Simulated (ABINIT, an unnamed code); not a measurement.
# A GW chain in ABINIT: CaH2O2 (C2), part 3 of 3

Wanted: ground state, empty states, screening and self-energy for CaH2O2 (C2).

ABINIT 10.8.3; LDA and many-body steps on it, plane waves. Known limits of the many-body steps: not at the basis limit; coarse k mesh.

So far. Step 3 (Bands along the symmetry lines): The gap is 3.933 eV, as in the run before at this level. Step 4 (Empty states on the mesh, 4×4×2 mesh, 43 bands): On this mesh the gap is 3.933 eV.

### Step 5. Screening, 4×4×2 mesh, 39 bands, screening to 98 eV

The RPA dielectric matrix is built and inverted for each q.

This step: RPA screening on LDA, plane waves, norm-conserving pseudopotentials.

run.abi

```
acell 3*1.0 Angstrom
rprim 
  3.158491000000 -1.795717000000 0.000000000000
  3.158491000000 1.795717000000 -0.000000000000
  -0.632559000000 -0.000000000000 4.971124000000
ntypat 3
znucl 20 1 8
natom 5
typat 1 2 2 3 3
xred 
  0.945035000000 0.054965000000 0.000000000000
  0.146910000000 0.430865000000 0.583473000000
  0.569135000000 0.853090000000 0.416527000000
  0.254064000000 0.361237000000 0.769702000000
  0.638763000000 0.745936000000 0.230298000000
pp_dirpath "pseudos"
pseudos "Ca.upf, H.upf, O.upf"
ecut 36
ngkpt 4 4 2
nshiftk 1
shiftk 0 0 0
kptopt 1
chksymbreak 0
istwfk *1
occopt 1
irdwfk 1
optdriver 3
nband 39
ecuteps 3.6
inclvkb 2
awtr 1
symchi 1
indata_prefix "in"
outdata_prefix "out"
tmpdata_prefix "tmp"
```

Run with:

```sh
> OMP_NUM_THREADS=1 mpirun -n 4 abinit run.abi > log
```

Numbers of over 12 decimals in the logs are rounded to 6 here.

The program printed:

```text
.Version 10.8.3 of ABINIT. v10.8.2 released Aug 2026.

 Symmetries : space group C2 (#  5); Bravais mC (1-face-center monocl.)
[... echo of the input left out ...]
== DATASET  1 ==================================================================
-   mpi_nproc: 4, omp_nthreads: 1 (-1 if OMP is not activated)

--- !DatasetInfo
iteration_state: {dtset: 1, }
dimensions: {natom: 5, nkpt: 14, mband: 39, nsppol: 1, nspinor: 1, nspden: 1, mpw: 3966, }
cutoff_energies: {ecut:  36.0, pawecutdg:  -1.0, }
electrons: {nelect:   2.40000000E+01, charge:   0.00000000E+00, occopt:   1.00000000E+00, tsmear:   1.00000000E-02, }

 SCREENING: Calculation of the susceptibility and dielectric matrices

 Based on a program developped by R.W. Godby, V. Olevano, G. Onida, and L. Reining.
 Incorporated in ABINIT by V. Olevano, G.-M. Rignanese, and M. Torrent.
.Using double precision arithmetic ; gwpc =  8

[... cell and pseudopotentials left out ...]
--------------------------------------------------------------------------------

 ==== K-mesh for the wavefunctions ====
 Number of points in the irreducible wedge :    14
[... list of points left out ...]
 Together with  2 symmetry operations and time-reversal symmetry
 yields    32 points in the full Brillouin Zone.

 ==== Q-mesh for the screening function ====
 Number of points in the irreducible wedge :    14
[... list of points left out ...]
 Together with  2 symmetry operations and time-reversal symmetry
 yields    32 points in the full Brillouin Zone.

 setmesh: FFT mesh size selected  =    25x   25x   36
          total number of points  =        22500

 vcoul_init : cutoff-mode = AUXILIARY_FUNCTION
 q-points for optical limit:   1
     1)      0.000010    0.000020    0.000030

- screening: taking advantage of time-reversal symmetry
- Maximum band index for partially occupied states nbvw = 12
- Remaining bands to be divided among processors   nbcw = 27
- Number of bands treated by each node ~6

 Number of electrons calculated from density =   24.0000; Expected =   24.0000
 average of density, n =  0.063069
 r_s =    1.5585
 omega_plasma =   24.2249 [eV]

 calculating chi0 at frequencies [eV] :
  1    0.000000E+00    0.000000E+00
  2    0.000000E+00    2.422489E+01

--------------------------------------------------------------------------------
  q-point number  1        q = ( 0.000000, 0.000000, 0.000000) [r.l.u.]
--------------------------------------------------------------------------------
[... chi0 elements left out ...]
 For q-point:  0.000010 0.000020 0.000030
  dielectric constant =   2.5932
  dielectric constant without local fields =   2.8327

  Average fulfillment of the sum rule on Im[epsilon] for q-point    1 :     37.62  [%]
[... wings left out ...]
  q-point number  2        q = ( 0.250000, 0.000000, 0.000000) [r.l.u.]
--------------------------------------------------------------------------------
[... chi0 elements left out ...]
  Average fulfillment of the sum rule on Im[epsilon] for q-point    2 :     51.47  [%]

 [... 12 further q-points ...]
```

Hardware: 4 MPI ranks of Intel Xeon 6975P-C (Granite Rapids), shared host.

Numbers from this step:

| Property | Result |
| --- | --- |
| ε∞ with local fields, on this mesh, along the program's q direction | 2.593 |
| the same without local fields | 2.833 |
| plasma frequency | 24.22 eV |
| plane waves in the screening matrix | 115 |

Local fields lower ε∞ by 8 %. On a Γ-centred mesh this coarse the value itself is usually too large, while a short band sum pulls it down.

### Step 6. Self-energy, 4×4×2 mesh, 39 bands, screening to 98 eV

The self-energy is evaluated for the states that the input lists, and the levels follow from it, in one-shot runs by the linearised quasiparticle equation.

This step: G0W0 on LDA, plane waves, norm-conserving pseudopotentials.

run.abi, as its differences from that of step 5:

```diff
@@ -26,8 +26,17 @@
 irdwfk 1
-optdriver 3
+optdriver 4
 nband 39
+gwcalctyp 0
+ecutsigx 36
+symsigma 1
+nkptgw 2
+kptgw 
+  0.0000000000 0.0000000000 0.5000000000
+  0.0000000000 0.0000000000 0.0000000000
+bdgw 
+  11 14
+  11 14
 ecuteps 3.6
-inclvkb 2
-awtr 1
-symchi 1
+irdscr 1
+ppmodel 1
 indata_prefix "in"
```

The program printed:

```text
.Version 10.8.3 of ABINIT. v10.8.2 released Aug 2026.

 Symmetries : space group C2 (#  5); Bravais mC (1-face-center monocl.)
[... echo of the input left out ...]
== DATASET  1 ==================================================================
-   mpi_nproc: 4, omp_nthreads: 1 (-1 if OMP is not activated)

--- !DatasetInfo
iteration_state: {dtset: 1, }
dimensions: {natom: 5, nkpt: 14, mband: 39, nsppol: 1, nspinor: 1, nspden: 1, mpw: 3966, }
cutoff_energies: {ecut:  36.0, pawecutdg:  -1.0, }
electrons: {nelect:   2.40000000E+01, charge:   0.00000000E+00, occopt:   1.00000000E+00, tsmear:   1.00000000E-02, }

 SIGMA: Calculation of the GW corrections

 Based on a program developped by R.W. Godby, V. Olevano, G. Onida, and L. Reining.
 Incorporated in ABINIT by V. Olevano, G.-M. Rignanese, and M. Torrent.
.Using double precision arithmetic ; gwpc =  8

[... cell and pseudopotentials left out ...]
--------------------------------------------------------------------------------

 ==== K-mesh for the wavefunctions ====
 Number of points in the irreducible wedge :    14
[... list of points left out ...]
 Together with  2 symmetry operations and time-reversal symmetry
 yields    32 points in the full Brillouin Zone.

 ==== Q-mesh for screening function ====
 Number of points in the irreducible wedge :    14
[... list of points left out ...]
 Together with  2 symmetry operations and time-reversal symmetry
 yields    32 points in the full Brillouin Zone.

 vcoul_init : cutoff-mode = AUXILIARY_FUNCTION
 q-points for optical limit:   1
     1)      0.000010    0.000020    0.000030
 setmesh: FFT mesh size selected  =    40x   40x   54
          total number of points  =        86400

 Number of electrons calculated from density =   24.0000; Expected =   24.0000
 average of density, n =  0.063069
 r_s =    1.5585
 omega_plasma =   24.2249 [eV]

 === KS Band Gaps ===
  >>>> For spin  1
   Minimum direct gap =   3.9871 [eV], located at k-point      :   0.0000  0.0000  0.0000
   Fundamental gap    =   3.9330 [eV], Top of valence bands at :   0.0000  0.0000  0.5000
                                       Bottom of conduction at :   0.0000  0.0000  0.0000
 SIGMA fundamental parameters:
 PLASMON POLE MODEL  1
 number of plane-waves for SigmaX                 3933
 number of plane-waves for SigmaC and W            115
 number of plane-waves for wavefunctions          3933
 number of bands                                    39
 number of independent spin polarizations            1
 number of spinorial components                      1
 number of k-points in IBZ                          14
 number of q-points in IBZ                          14
 number of symmetry operations                       2
 number of k-points in BZ                           32
 number of q-points in BZ                           32
 number of frequencies for dSigma/dE                 9
 frequency step for dSigma/dE [eV]                0.25
 number of omega for Sigma on real axis              0
 max omega for Sigma on real axis  [eV]           0.00
 zcut for avoiding poles [eV]                     0.10

 EPSILON^-1 parameters (SCR file):
 dimension of the eps^-1 matrix on file            115
 dimension of the eps^-1 matrix used               115
 number of plane-waves for wavefunctions          3933
 number of bands                                    39
 number of q-points in IBZ                          14
 number of frequencies                               2
 number of real frequencies                          1
 number of imag frequencies                          1

 matrix elements of self-energy operator (all in [eV])

 Perturbative Calculation

--- !SelfEnergy_ee
iteration_state: {dtset: 1, }
kpoint     : [   0.000,    0.000,    0.500, ]
spin       : 1
KS_gap     :    5.447
QP_gap     :    8.300
Delta_QP_KS:    2.853
data: !SigmaeeData |
     Band     E0 <VxcDFT>   SigX SigC(E0)      Z dSigC/dE  Sig(E)    E-E0       E
       11   0.087 -18.686 -24.575   4.570   0.795  -0.259 -19.734  -1.048  -0.961
       12   0.431 -19.181 -25.136   4.672   0.795  -0.259 -20.200  -1.019  -0.588
       13   5.878 -11.059  -6.217  -2.694   0.854  -0.171  -9.225   1.834   7.712
       14   7.469 -12.071  -5.541  -3.215   0.858  -0.165  -9.226   2.844  10.313

--- !SelfEnergy_ee
iteration_state: {dtset: 1, }
kpoint     : [   0.000,    0.000,    0.000, ]
spin       : 1
KS_gap     :    3.987
QP_gap     :    6.603
Delta_QP_KS:    2.616
data: !SigmaeeData |
     Band     E0 <VxcDFT>   SigX SigC(E0)      Z dSigC/dE  Sig(E)    E-E0       E
       11   0.355 -19.064 -24.992   4.642   0.795  -0.258 -20.086  -1.022  -0.667
       12   0.377 -19.154 -24.955   4.573   0.795  -0.257 -20.130  -0.976  -0.599
       13   4.364 -10.110  -5.481  -2.729   0.863  -0.159  -8.470   1.640   6.004
       14   7.913 -14.283  -7.085  -3.273   0.850  -0.177 -10.948   3.336  11.249

== END DATASET(S) ==============================================================
================================================================================

 -outvars: echo values of variables after computation  --------
           etotal      0.0000000000E+00
            nband          39
             nkpt          14
          spgroup           5
 [... the other variables as echoed above ...]

 Calculation completed.
```

This step gave:

| Quantity | Value |
| --- | --- |
| G0W0 gap on the points computed | 6.592 eV |
| starting gap on the mesh | 3.933 eV |
| k of the valence top | 0, 0, 0.5 |
| k of the conduction bottom | 0, 0, 0 |
| Z at the valence top | 0.795 |
| Z at the conduction bottom | 0.863 |
| least direct G0W0 gap on the computed points | 6.603 eV |

The gap on the mesh goes from 3.93 eV to 6.59 eV, a correction of +2.66 eV.

Limits: finite bands, cutoff and mesh; coarse k mesh. v1 is the top filled band, c1 the lowest empty one. Levels before and after the correction, in eV, zero at the valence-band top of each column:

|  | conduction bottom | valence top |
| --- | --- | --- |
| Kohn-Sham | 3.93 | 0.00 |
| G0W0 | 6.59 | 0.00 |

|  | level | energy (eV) |
| --- | --- | --- |
| Kohn-Sham | (0 0 0.5) v2 | -0.344 |
| Kohn-Sham | (0 0 0.5) v1 | 0.000 |
| Kohn-Sham | (0 0 0.5) c1 | 5.447 |
| Kohn-Sham | (0 0 0.5) c2 | 7.037 |
| Kohn-Sham | Γ v2 | -0.076 |
| Kohn-Sham | Γ v1 | -0.054 |
| Kohn-Sham | Γ c1 | 3.933 |
| Kohn-Sham | Γ c2 | 7.482 |
| G0W0 | (0 0 0.5) v2 | -0.373 |
| G0W0 | (0 0 0.5) v1 | 0.000 |
| G0W0 | (0 0 0.5) c1 | 8.300 |
| G0W0 | (0 0 0.5) c2 | 10.901 |
| G0W0 | Γ v2 | -0.079 |
| G0W0 | Γ v1 | -0.011 |
| G0W0 | Γ c1 | 6.592 |
| G0W0 | Γ c2 | 11.837 |

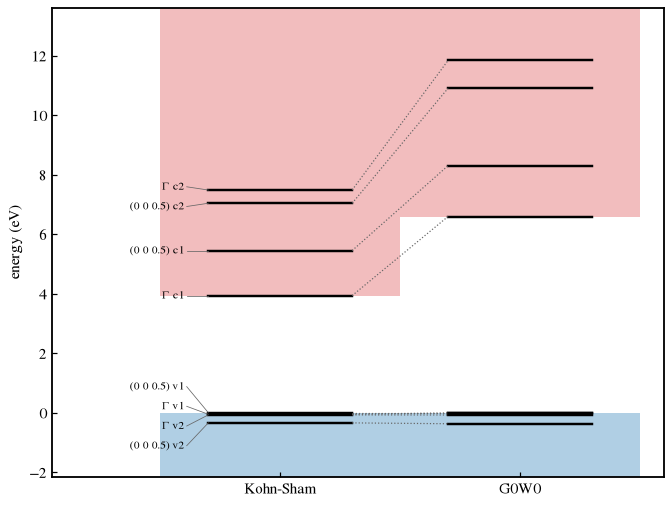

Levels before and after the correction. Shaded: valence and conduction bands.

### Step 8. Summary of results

```yaml
lda_gap: 3.93 eV, indirect
g0w0_gap_on_the_mesh: 6.59 eV
gw_settings: 4×4×2 mesh, 39 bands, screening to 98 eV, Godby-Needs plasmon pole
known_limits: not at the basis limit; coarse k mesh
```

What this shows: G0W0 moves the gap on the mesh from 3.93 eV to 6.59 eV (+2.66 eV), with Z of 0.80 and 0.86 at the edges. Local fields lower the RPA ε∞ on this mesh from 2.83 to 2.59; a Γ-centred mesh this coarse tends to raise both, most where the direct gap is narrow, while a short band sum lowers them. Only 2 of the mesh's irreducible points were corrected, so a valley elsewhere could overtake. Bands and cutoff are finite, so the gap is not at the basis limit. The miss can reach some tenths of an eV and take either sign; the mesh is an error of its own. In the G0W0 run levels were corrected at 2 k points alone, so a gap called «on the mesh» is the least over those, and an edge elsewhere would be missed. The 4×4×2 mesh is coarse for this cell, which bears on the long-range parts of exchange and screening.

[Paths, hosts, dates, memory and timing lines, banners, echoed tables and standing remarks are left out of the program output.]

[Logs are printed without paths, hosts, clocks, repeated set-up lines and the standing remarks that a program may print on its own settings, such as how far it seeks lower states.]

[Runs of the session that timed out or met a known fault of the program may be left out.]

[Hosts, paths, dates, database ids (printed as entryN), source tags and the programs' standing remarks are cut or masked in the printed files.]

[G0W0 gaps are taken among the corrected bands and points alone; a level outside them can change the order at an edge.]

[Where the unnamed code stands beside ABINIT at settings called matched, ABINIT's density can come from a denser mesh and the files from another edition; pairs whose starting gaps differed by over 0.03 eV were left out, so agreement reads better than it is.]
